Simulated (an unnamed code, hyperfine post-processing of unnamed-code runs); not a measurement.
# Where the muon stops in MnF2

Wanted: stable muon positions in MnF2, their energies and the fields they feel. The muon is a hydrogen atom in the runs.

Calculated with the unnamed code; DFT, PBE+U, plane-wave PAW, PAW set soft_2, collinear spin, scalar-relativistic.

## (1) The starting structure

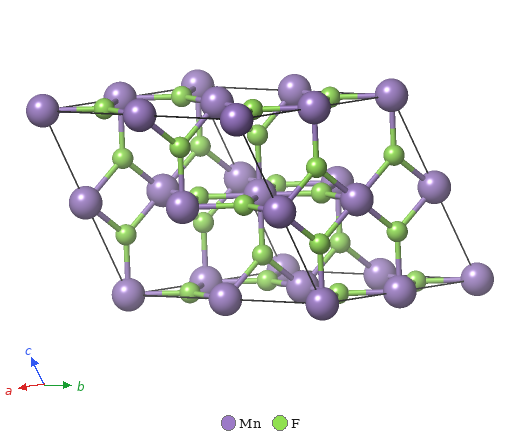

Start, viewed from a free direction; manganese light purple, fluorine green. Some periodic images of atoms are drawn too.

The magnetic order is assumed, not searched for: a collinear antiferromagnetic pattern that fits the cell.

## (2) The host

The host is run first, to get the moments from which the muon runs start.

Input file input.yaml:

```yaml
crystal:
  lattice:
    - [0.0, 0.0, 6.6214]
    - [4.8738, -4.8738, -3.3107]
    - [4.8738, 4.8738, 3.3107]
  atoms:
    - { symbol: Mn, position: [0.0, 0.0, 0.5], spin: 5.0 }
    - { symbol: Mn, position: [0.5, 0.0, 0.5], spin: 5.0 }
    - { symbol: Mn, position: [0.0, 0.5, 0.0], spin: 5.0 }
    - { symbol: Mn, position: [0.5, 0.5, 0.0], spin: 5.0 }
    - { symbol: Mn, position: [0.0, 0.0, 0.0], spin: -5.0 }
    - { symbol: Mn, position: [0.5, 0.0, 0.0], spin: -5.0 }
    - { symbol: Mn, position: [0.0, 0.5, 0.5], spin: -5.0 }
    - { symbol: Mn, position: [0.5, 0.5, 0.5], spin: -5.0 }
    - { symbol: F, position: [0.15265, 0.3053, 0.5] }
    - { symbol: F, position: [0.65265, 0.3053, 0.5] }
    - { symbol: F, position: [0.15265, 0.8053, 0.0] }
    - { symbol: F, position: [0.65265, 0.8053, 0.0] }
    - { symbol: F, position: [0.65265, 0.0, 0.6947] }
    - { symbol: F, position: [0.15265, 0.0, 0.6947] }
    - { symbol: F, position: [0.65265, 0.5, 0.1947] }
    - { symbol: F, position: [0.15265, 0.5, 0.1947] }
    - { symbol: F, position: [0.84735, 0.6947, 0.5] }
    - { symbol: F, position: [0.34735, 0.6947, 0.5] }
    - { symbol: F, position: [0.84735, 0.1947, 0.0] }
    - { symbol: F, position: [0.34735, 0.1947, 0.0] }
    - { symbol: F, position: [0.84735, 0.0, 0.3053] }
    - { symbol: F, position: [0.34735, 0.0, 0.3053] }
    - { symbol: F, position: [0.84735, 0.5, 0.8053] }
    - { symbol: F, position: [0.34735, 0.5, 0.8053] }
magnetization:
  spin_polarized: true
kpoints:
  mp_grid: { grid: [2, 2, 2] }
scf:
  lower_state_search: "off"
  occupations: { method: fermi_dirac, width: 0.05 }
hamiltonian:
  xc: pbe
  hubbard: [{ species: Mn, l: d, u_eff: 4 }]
output:
  efg: { contact_densities: true, quadrupole_moments_barn: { Mn: 0.33 } }
  forces: true
```

Command:

```sh
$ dft run input.yaml --threads 4 --pin off --max-ram 8192MiB --backend cpu --events-out ev --progress --plain --runs-dir out
```

Numbers of over 12 decimals in the logs are rounded to 6 here.

Log:

```text
[...]
Engine: dft, aarch64-unknown-linux-gnu
Pseudopotentials: kind: paw
Pseudopotential: Mn, paw, valence charge 15, recommended cutoff 420 eV (normal), Mn.paw
Pseudopotential: F, paw, valence charge 7, recommended cutoff 420 eV (normal), F.paw
Functional definition: PBE
  parameter kappa = 0.804
  parameter beta = 0.066725
  exchange = pbe_x(kappa = kappa, mu = beta*pi^2/3)
  correlation = pbe_c(beta = beta)
Crystal: 24 atoms, lattice volume = 314.568 Å³
Basis set: ecut = 420 eV, 6135 PW (Γ), exchange–correlation on 90×108×108 points (8 copies of the dense FFT grid, shifted against one another)
Bands: 164, of which v1, the nominal top of the filled ones, is band 116 counted from 1 (115 counted from 0)
Symmetry: 32 space group operations
Space group: Cmmm (ITA 65), of the structure as read, at distance tolerance 6.8e-5 Å
[...]
atom   7  Mn    -0.00000000    -0.00000000     0.00000000
  atom   8  Mn    -0.00000000     0.00000000     0.00000000
[...]
atom  21  F     -0.05291221    -0.05291221     0.00000000
  atom  22  F     -0.05291221    -0.05291221     0.00000000
  atom  23  F     -0.05291221    -0.05291221     0.00000000
  atom  24  F     -0.05291221    -0.05291221     0.00000000
  max |Σ_I F_I| component: 5.55e-17 eV/Å
--- PAW observables at the nuclei: V_zz in 10²¹ V/m², potentials from the cell's mean, atoms counted from 1 ---
[...]
atom   3  Mn V_zz =    +2.514302   η = 0.2100   by run symmetry: allowed   C_q = +20.0625 MHz
            electrostatic potential = -3026.103499 V   contact ρ = 87773.957171 e/Å³   contact ρ_s (e/Å³): all electrons -5.266911, valence +4.627680
  atom   4  Mn V_zz =    +2.514302   η = 0.2100   by run symmetry: allowed   C_q = +20.0625 MHz
            electrostatic potential = -3026.103499 V   contact ρ = 87773.957171 e/Å³   contact ρ_s (e/Å³): all electrons -5.266911, valence +4.627680
[...]
Occupation matrices written to <dir>
[key lines of the parts left out:]
SCF converged after 13 iterations
Magnetization: 0.0000 μB (116.0000 up, 116.0000 down)
Free energy (F): -44132.357744 eV
Fermi energy:    7.156175 eV
```

Run time: 22 s. Hardware: 4 threads of Arm Neoverse N1, shared host; peak memory 1.5 GiB; 84 s of CPU time.

The magnetic ions carry 4.23 μB in their spheres.

The cell carries a net spin moment of 0.00 μB and an absolute one of 38.99 μB, so the moments cancel.

## (3) Start at (0.152, 0.002, 0.190), cell charge +1

The muon is put into a void, 1.81 Å from the nearest atom. The cell has one electron fewer, as for a bare positive muon.

input.yaml: that of step 2 with these lines changed.

```diff
@@ -6,10 +6,10 @@
   atoms:
-    - { symbol: Mn, position: [0.0, 0.0, 0.5], spin: 5.0 }
-    - { symbol: Mn, position: [0.5, 0.0, 0.5], spin: 5.0 }
-    - { symbol: Mn, position: [0.0, 0.5, 0.0], spin: 5.0 }
-    - { symbol: Mn, position: [0.5, 0.5, 0.0], spin: 5.0 }
-    - { symbol: Mn, position: [0.0, 0.0, 0.0], spin: -5.0 }
-    - { symbol: Mn, position: [0.5, 0.0, 0.0], spin: -5.0 }
-    - { symbol: Mn, position: [0.0, 0.5, 0.5], spin: -5.0 }
-    - { symbol: Mn, position: [0.5, 0.5, 0.5], spin: -5.0 }
+    - { symbol: Mn, position: [0.0, 0.0, 0.5], spin: 4.2 }
+    - { symbol: Mn, position: [0.5, 0.0, 0.5], spin: 4.2 }
+    - { symbol: Mn, position: [0.0, 0.5, 0.0], spin: 4.2 }
+    - { symbol: Mn, position: [0.5, 0.5, 0.0], spin: 4.2 }
+    - { symbol: Mn, position: [0.0, 0.0, 0.0], spin: -4.2 }
+    - { symbol: Mn, position: [0.5, 0.0, 0.0], spin: -4.2 }
+    - { symbol: Mn, position: [0.0, 0.5, 0.5], spin: -4.2 }
+    - { symbol: Mn, position: [0.5, 0.5, 0.5], spin: -4.2 }
     - { symbol: F, position: [0.15265, 0.3053, 0.5] }
@@ -30,4 +30,6 @@
     - { symbol: F, position: [0.34735, 0.5, 0.8053] }
+    - { symbol: H, position: [0.15179, 0.00205, 0.19003] }
 magnetization:
   spin_polarized: true
+total_charge: 1
 kpoints:
@@ -43 +45,5 @@
   forces: true
+# [... lines on directions and stored grids left out ...]
+relax:
+  f_tol: 0.03
+  max_steps: 35
```

Log:

```text
[...]
Crystal: 25 atoms, lattice volume = 314.568 Å³
Basis set: ecut = 420 eV, 6135 PW (Γ), exchange–correlation on 90×108×108 points (8 copies of the dense FFT grid, shifted against one another)
Bands: 160, of which v1, the nominal top of the filled ones, is band 116 counted from 1 (115 counted from 0)
Symmetry: 1 space group operations
[...]
k-points: 8
[...]
Starting moments: Σ|m| = 33.6 μB on 8 of 25 sites
Starting magnetic order: compensated ferrimagnet; no operation exchanges its spin sublattices
[...]
SCF iter   1: F=—  HF=-44268.414727 eV  |F-HF|=—  |Δ(HF+E_count)|=         —  Δρ=4.37e-1 (↑4.37e-1 ↓4.36e-1)  dr2=2.01e3  dr2_m=8.40e1  M=0.035 μB ∫|m|=9.050 μB  β_m=0.30  ethr=3.10e-3  ⟨swp⟩=5.0  Hψ=9250  notcnv=0  defer=97
[...]
spin=Collinear: Kerker preconditioning applied to the charge; magnetization (m = ρ↑ − ρ↓) channel mixes plain (no charge-response kernel on spin).
SCF iter   2: F=—  HF=-44164.884140 eV  |F-HF|=—  |Δ(HF+E_count)|=    1.04e2  Δρ=1.15e-1 (↑1.14e-1 ↓1.15e-1)  dr2=7.25e1  dr2_m=5.98e0  M=-0.002 μB ∫|m|=38.558 μB  β_m=0.30  ethr=3.10e-3  ⟨swp⟩=5.0  Hψ=7625  notcnv=0  defer=293
[...]
SCF iter  11: F=-44151.294172 eV  HF=-44151.294175 eV  |F-HF|=3.44e-6  |Δ(HF+E_count)|=   3.30e-6  Δρ=3.83e-5 (↑3.09e-5 ↓3.83e-5)  dr2=1.04e-5  dr2_m=1.41e-6  M=0.072 μB ∫|m|=38.940 μB  ethr=9.70e-9  ⟨swp⟩=10.1  Hψ=18484  notcnv=0
SCF 1 converged in 11 iterations: F = -44151.294172 eV  dr2 = 1.04e-5
[...]
relax step   1: F+E_penalty+E_count = -44151.29417198 eV  Δ(F+E_penalty+E_count) = +0.000e0 eV  max|allowed force component| = 1.151e0 eV/Å  Δτ_max = 0.0000 Å  (11 SCF iters, dr2 threshold 2.25e-5 eV, accepted)
[...]
relax step   2: F+E_penalty+E_count = -44151.79033248 eV  Δ(F+E_penalty+E_count) = -4.962e-1 eV  max|allowed force component| = 9.617e-1 eV/Å  Δτ_max = 0.0948 Å  (6 SCF iters, dr2 threshold 8.28e-5 eV, accepted)
[...]
relax step   5: F+E_penalty+E_count = -44152.82789477 eV  Δ(F+E_penalty+E_count) = -2.455e-1 eV  max|allowed force component| = 9.625e-1 eV/Å  Δτ_max = 0.1548 Å  (6 SCF iters, dr2 threshold 8.61e-5 eV, accepted)
[...]
relax step  10: F+E_penalty+E_count = -44154.13153240 eV  Δ(F+E_penalty+E_count) = -1.211e-1 eV  max|allowed force component| = 2.478e-1 eV/Å  Δτ_max = 0.2000 Å  (6 SCF iters, dr2 threshold 1.00e-4 eV, accepted)
[...]
Free energy (F): -44154.210020 eV
[...]
Internal energy: -44154.210020 eV  (E = F + TS)
E sigma→0 (E₀):  -44154.210020 eV
Fermi energy:    7.166274 eV
[...]
--- Forces (eV/Å), atoms counted from 1 ---
  atom   1  Mn    -0.00361554     0.00415747    -0.00339864
  atom   2  Mn     0.00059551    -0.00394602    -0.00037913
  atom   3  Mn     0.00081050     0.00828221    -0.00021711
  atom   4  Mn     0.00531623    -0.00193770    -0.00197719
  atom   5  Mn     0.00488805    -0.00065956    -0.00724835
  atom   6  Mn     0.00342207    -0.00245364     0.01300294
  atom   7  Mn    -0.00748684     0.00180454    -0.00778044
  atom   8  Mn    -0.00658622     0.00245655     0.00584870
[...]
atom  22  F     -0.00547088     0.00442084     0.00271159
  atom  23  F     -0.00730871    -0.00191956     0.00327816
  atom  24  F     -0.00338949    -0.00095972    -0.00170426
  atom  25  H      0.00816198     0.00069086    -0.00136772
  max |Σ_I F_I| component: 1.35e-4 eV/Å
[...]
atom   7  Mn V_zz =    +2.250403   η = 0.1427   by run symmetry: allowed   C_q = +17.9568 MHz
[...]
atom   8  Mn V_zz =    +1.937456   η = 0.3508   by run symmetry: allowed   C_q = +15.4597 MHz
[...]
--- Band table (eV; the first three rows and the last of 16) ---
[...]
Occupation matrices written to <dir>
--- Relaxed structure (18 steps of the walk, 18 accepted, 0 SCFs on fresh bases) ---
  F+E_penalty+E_count = -44154.21002036 eV   max|allowed force component| = 1.300e-2 eV/Å
  atoms:
    - { symbol: Mn, position: [-0.0026754, 0.00503016, 0.539362] }
    - { symbol: Mn, position: [0.518253, 0.012681, 0.493593] }
    - { symbol: Mn, position: [-0.00964733, 0.470457, -0.000306892] }
    - { symbol: Mn, position: [0.499117, 0.485957, -0.014481] }
    - { symbol: Mn, position: [-0.036441, -0.062438, -0.014736] }
    - { symbol: Mn, position: [0.483562, -0.018314, 0.00902849] }
    - { symbol: Mn, position: [0.017369, 0.511696, 0.494840] }
    - { symbol: Mn, position: [0.510521, 0.502738, 0.492952] }
    - { symbol: F, position: [0.166738, 0.305187, 0.480898] }
    - { symbol: F, position: [0.682906, 0.312302, 0.464348] }
    - { symbol: F, position: [0.156276, 0.786206, -0.018103] }
    - { symbol: F, position: [0.646115, 0.783159, -0.048536] }
    - { symbol: F, position: [0.655927, 0.027438, 0.704023] }
    - { symbol: F, position: [0.187211, 0.027149, 0.706207] }
    - { symbol: F, position: [0.666932, 0.523012, 0.183430] }
    - { symbol: F, position: [0.167638, 0.510751, 0.188542] }
[...]
- { symbol: F, position: [0.904691, 0.023156, 0.294465] }
    - { symbol: F, position: [0.333229, -0.016690, 0.313362] }
    - { symbol: F, position: [0.836911, 0.467028, 0.800655] }
    - { symbol: F, position: [0.329200, 0.456262, 0.797493] }
    - { symbol: H, position: [0.111525, 0.133778, 0.202420] }
[key lines of the parts left out:]
SCF converged after 7 iterations
Magnetization: 0.0000 μB (116.0000 up, 116.0000 down)
```

Elapsed: 7.4 min, on 4 threads; peak memory 1.8 GiB; 29 min of CPU time.

Step by step:

| step | energy less that of the first step (eV) | largest force component (eV/Å) |
| --- | --- | --- |
| 1 | 0.0000 | 1.1513 |
| 2 | -0.4962 | 0.9617 |
| 3 | -1.1418 | 0.7907 |
| 4 | -1.2882 | 0.4817 |
| 5 | -1.5337 | 0.9625 |
| 6 | -1.8913 | 1.4624 |
| 7 | -2.2796 | 0.8127 |
| 8 | -2.5192 | 0.6703 |
| 9 | -2.7163 | 0.4715 |
| 10 | -2.8374 | 0.2478 |
| 11 | -2.8958 | 0.0922 |
| 12 | -2.9023 | 0.0251 |
| 13 | -2.9023 | 0.0251 |
| 14 | -2.9061 | 0.1362 |
| 15 | -2.9096 | 0.0516 |
| 16 | -2.9150 | 0.0113 |
| 17 | -2.9148 | 0.0295 |
| 18 | -2.9158 | 0.0130 |

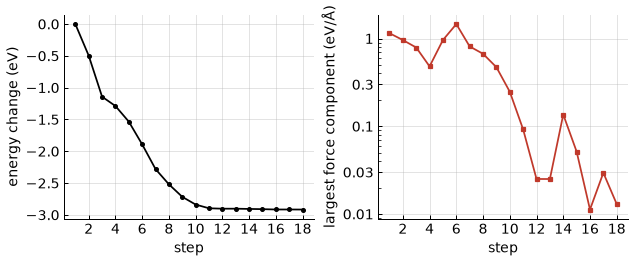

Energy and largest force along the relaxation.

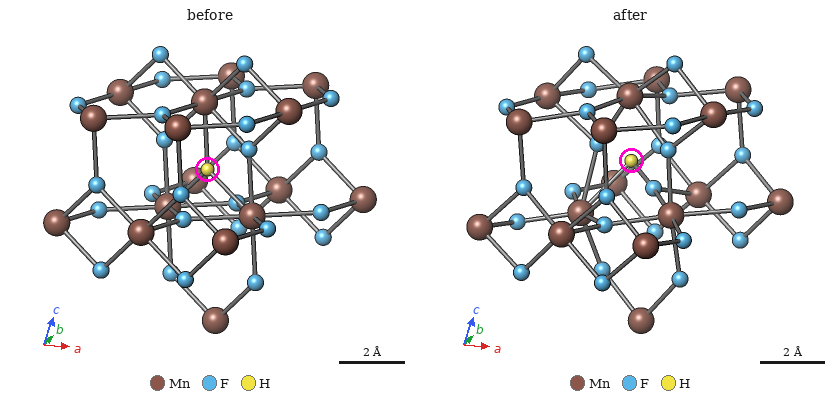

Before and after: the atoms that start within 5 Å of the centre. H25, which moves most, is ringed if it is among them.

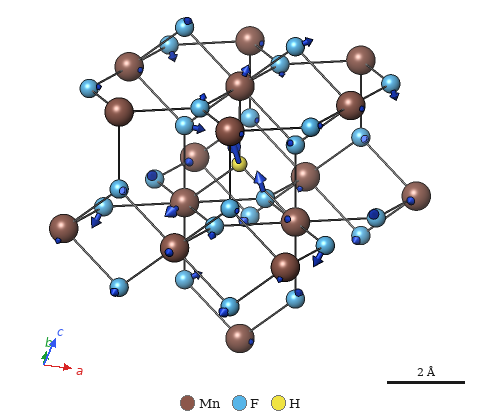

Displacements in the relaxation near the centre, exaggerated; the longest in the cell stands for 1.13 Å.

The atoms that moved most (Å):

| atom | dx | dy | dz | length |
| --- | --- | --- | --- | --- |
| H25 | 0.702 | -0.582 | -0.662 | 1.127 |
| F20 | 0.298 | 0.417 | -0.119 | 0.526 |
| Mn5 | -0.376 | 0.232 | -0.083 | 0.450 |
| F12 | -0.344 | -0.129 | -0.131 | 0.390 |
| F21 | 0.060 | -0.166 | 0.267 | 0.320 |
| F24 | -0.251 | 0.175 | -0.001 | 0.306 |
| Mn1 | 0.216 | 0.167 | 0.096 | 0.290 |
| F19 | -0.053 | 0.271 | 0.070 | 0.285 |

The relaxed structure:

```xyz
25
Lattice="0.0000 0.0000 6.6214 4.8738 -4.8738 -3.3107 4.8738 4.8738 3.3107" Properties=species:S:1:pos:R:3 pbc="T T T"
Mn    2.6533    2.6042    1.7513
Mn    2.4675    2.3439    5.0237
Mn    2.2914   -2.2944   -1.6224
Mn    2.2979   -2.4390    1.6481
Mn   -0.3761    0.2325   -0.0834
Mn   -0.0453    0.1333    3.2924
Mn    4.9057   -0.0822    0.0592
Mn    4.8528   -0.0477    3.3480
F     3.8312    0.8564    1.6858
F     3.7852    0.7410    5.0252
F     3.7436   -3.9200   -1.6281
F     3.5804   -4.0535    1.5247
F     3.5650    3.2975    6.5831
F     3.5742    3.3096    3.4878
F     3.4431   -1.6551    3.2918
F     3.4082   -1.5704    0.0433
F     5.9795   -0.8740    4.9885
F     5.8949   -1.0109    1.7415
F     0.8960   -0.6775    5.0359
F     1.2470   -0.5321    1.5363
F     1.5480    1.3223    6.8885
F     1.4459    1.6086    3.2991
F     6.1784    1.6260    6.6461
F     6.1106    1.6631    3.3095
H     1.6386    0.3345    0.9657
```

Nearest to the muon at the end: F 1.11 Å, F 1.21 Å, Mn 2.27 Å, F 2.37 Å, Mn 2.61 Å, F 2.67 Å. Contact field 0.064 T.

Local field by direction of the up moments, on the Cartesian axes of the input's lattice (dipolar tensor of the spin density, contact field, Lorentz field 0.000 T):

| moments along | dipolar field (T) | \|B\| (T) | precession (MHz) |
| --- | --- | --- | --- |
| x | -1.071, 0.166, -0.166 | 1.034 | 140.2 |
| y | 0.166, 1.228, 0.046 | 1.303 | 176.6 |
| z | -0.166, 0.046, -0.156 | 0.195 | 26.5 |

The relaxation ends 117 meV an atom lower, with a largest force component of 0.013 eV/Å.

## (4) Start at (0.250, 0.500, 0.500), cell charge +1

The muon is put 1.34 Å from its nearest atom, a rough guess at a bonding site. The cell has one electron fewer, as for a bare positive muon.

input.yaml: that of step 3 with these lines changed.

```diff
@@ -30,3 +30,3 @@
     - { symbol: F, position: [0.34735, 0.5, 0.8053] }
-    - { symbol: H, position: [0.15179, 0.00205, 0.19003] }
+    - { symbol: H, position: [0.25, 0.5, 0.5] }
 magnetization:
```

Log:

```text
[...]
Crystal: 25 atoms, lattice volume = 314.568 Å³
Basis set: ecut = 420 eV, 6135 PW (Γ), exchange–correlation on 90×108×108 points (8 copies of the dense FFT grid, shifted against one another)
Bands: 160, of which v1, the nominal top of the filled ones, is band 116 counted from 1 (115 counted from 0)
Symmetry: 8 space group operations
[...]
k-points: 5 of 8
[...]
Starting moments: Σ|m| = 33.6 μB on 8 of 25 sites
[...]
SCF iter   1: F=—  HF=-44269.435316 eV  |F-HF|=—  |Δ(HF+E_count)|=         —  Δρ=4.42e-1 (↑4.42e-1 ↓4.35e-1)  dr2=2.03e3  dr2_m=8.52e1  M=0.295 μB ∫|m|=8.869 μB  β_m=0.30  ethr=3.10e-3  ⟨swp⟩=5.1  Hψ=5804  notcnv=0  defer=51
[...]
- { symbol: Mn, position: [0.00344355, 0.5, -0.00688709] }
    - { symbol: Mn, position: [0.496556, 0.5, 0.00688709] }
    - { symbol: Mn, position: [1.4661377635926925e-19, 0, 0] }
    - { symbol: Mn, position: [0.500000, 0, 0] }
    - { symbol: Mn, position: [-0.041138, 0.5, 0.5] }
    - { symbol: Mn, position: [0.541138, 0.5, 0.5] }
    - { symbol: F, position: [0.167066, 0.334132, 0.5] }
    - { symbol: F, position: [0.642992, 0.285984, 0.500000] }
    - { symbol: F, position: [0.155756, 0.802558, -0.00895364] }
    - { symbol: F, position: [0.646802, 0.802558, 0.00895364] }
    - { symbol: F, position: [0.654043, 0.0, 0.691914] }
    - { symbol: F, position: [0.154043, 0.0, 0.691914] }
    - { symbol: F, position: [0.653959, 0.5, 0.202992] }
    - { symbol: F, position: [0.143050, 0.5, 0.202992] }
[...]
- { symbol: F, position: [0.845957, 0.0, 0.308086] }
    - { symbol: F, position: [0.345957, 0.0, 0.308086] }
    - { symbol: F, position: [0.846041, 0.500000, 0.797008] }
    - { symbol: F, position: [0.356950, 0.500000, 0.797008] }
    - { symbol: H, position: [0.250000, 0.5, 0.5] }
[key lines of the parts left out:]
SCF converged after 7 iterations
Magnetization: 0.0000 μB (116.0000 up, 116.0000 down)
Free energy (F): -44152.893380 eV
Fermi energy:    7.255535 eV
```

Elapsed: 1.9 min, on 4 threads; peak memory 1.5 GiB.

The steps of the relaxation:

| step | energy less that of the first step (eV) | largest force component (eV/Å) |
| --- | --- | --- |
| 1 | 0.0000 | 4.3863 |
| 2 | -1.0275 | 2.2748 |
| 3 | -1.5439 | 1.4200 |
| 4 | -1.6709 | 0.2525 |
| 5 | -1.6815 | 0.0322 |
| 6 | -1.6818 | 0.0663 |
| 7 | -1.6838 | 0.0048 |

The run keeps the 8 symmetry operations that it works with, so distortions that break them were not tested.

The atoms that moved most (Å):

| atom | dx | dy | dz | length |
| --- | --- | --- | --- | --- |
| Mn7 | 0.000 | 0.000 | -0.272 | 0.272 |
| Mn8 | 0.000 | 0.000 | 0.272 | 0.272 |
| F9 | 0.141 | -0.141 | 0.000 | 0.199 |
| F18 | -0.141 | 0.141 | 0.000 | 0.199 |
| F17 | 0.094 | -0.094 | 0.000 | 0.133 |
| F10 | -0.094 | 0.094 | 0.000 | 0.133 |
| Mn1 | 0.064 | -0.064 | 0.000 | 0.090 |
| Mn2 | -0.064 | 0.064 | 0.000 | 0.090 |

Final coordinates:

```xyz
25
Lattice="0.0000 0.0000 6.6214 4.8738 -4.8738 -3.3107 4.8738 4.8738 3.3107" Properties=species:S:1:pos:R:3 pbc="T T T"
Mn    2.5007    2.3731    1.6553
Mn    2.3731    2.5007    4.9660
Mn    2.4033   -2.4705   -1.6553
Mn    2.4705   -2.4033    1.6554
Mn    0.0000    0.0000    0.0000
Mn    0.0000    0.0000    3.3107
Mn    4.8738    0.0000   -0.2724
Mn    4.8738    0.0000    3.5831
F     4.0654    0.8084    1.6553
F     3.8307    1.0431    4.9661
F     3.8679   -3.9551   -1.6553
F     3.9551   -3.8679    1.6553
F     3.3722    3.3722    6.6214
F     3.3722    3.3722    3.3107
F     3.4262   -1.4476    3.3468
F     3.4262   -1.4476   -0.0361
F     5.9169   -1.0431    4.9660
F     5.6822   -0.8084    1.6553
F     0.9187   -1.0059    4.9661
F     1.0059   -0.9187    1.6554
F     1.5016    1.5016    6.6214
F     1.5016    1.5016    3.3107
F     6.3214    1.4476    6.5853
F     6.3214    1.4476    3.3468
H     4.8738    0.0000    1.6553
```

Nearest to the muon at the end: F 1.14 Å, F 1.14 Å, Mn 1.93 Å, Mn 1.93 Å, F 2.66 Å, F 2.66 Å. Contact field 0.412 T.

Local field by direction of the up moments, on the Cartesian axes of the input's lattice (dipolar tensor of the spin density, contact field, Lorentz field 0.000 T):

| moments along | dipolar field (T) | \|B\| (T) | precession (MHz) |
| --- | --- | --- | --- |
| x | 1.403, 0.042, 0.000 | 1.815 | 246.0 |
| y | 0.042, 1.403, 0.000 | 1.815 | 246.0 |
| z | 0.000, 0.000, -2.805 | 2.393 | 324.4 |

The relaxation ends 67 meV an atom lower, with a largest force component of 0.0048 eV/Å.

## (5) The sites together

| start | cell charge | energy above the lowest of this charge (eV) | nearest atoms (Å) | contact field (T) | precession, moments along x, y, z (MHz) |
| --- | --- | --- | --- | --- | --- |
| 1 | +1 | 0.00 | F 1.11, F 1.21 | 0.064 | 140.2, 176.6, 26.5 |
| 2 | +1 | 1.32 | F 1.14, F 1.14 | 0.412 | 246.0, 246.0, 324.4 |

## (6) Outcome

| Item | Value |
| --- | --- |
| lowest site found | F 1.11, F 1.21 Å; precession 140.2, 176.6, 26.5 MHz for moments along x, y, z |

What this shows: The positive muon sits between two fluorines, the F–μ–F state. With the assumed pattern its spin would precess in zero field at 140, 177 or 26 MHz for moments along x, y or z. The field hangs on the pattern, which need not be the crystal's real order. Only a few starting points were tried, so a lower site may exist. The muon is held at rest: its zero-point motion, several tenths of an eV, can reorder sites and changes contact couplings. A charged cell sits in a uniform background, and the muon's images lie only 6.6 Å apart, which can shift site energies by tenths of an eV.

[Logs are printed without paths, hosts, clocks, repeated set-up lines and the standing remarks that a program may print on its own settings, such as how far it seeks lower states.]

[Hosts, paths, dates, database ids (printed as entryN), source tags and the programs' standing remarks are cut or masked in the printed files.]
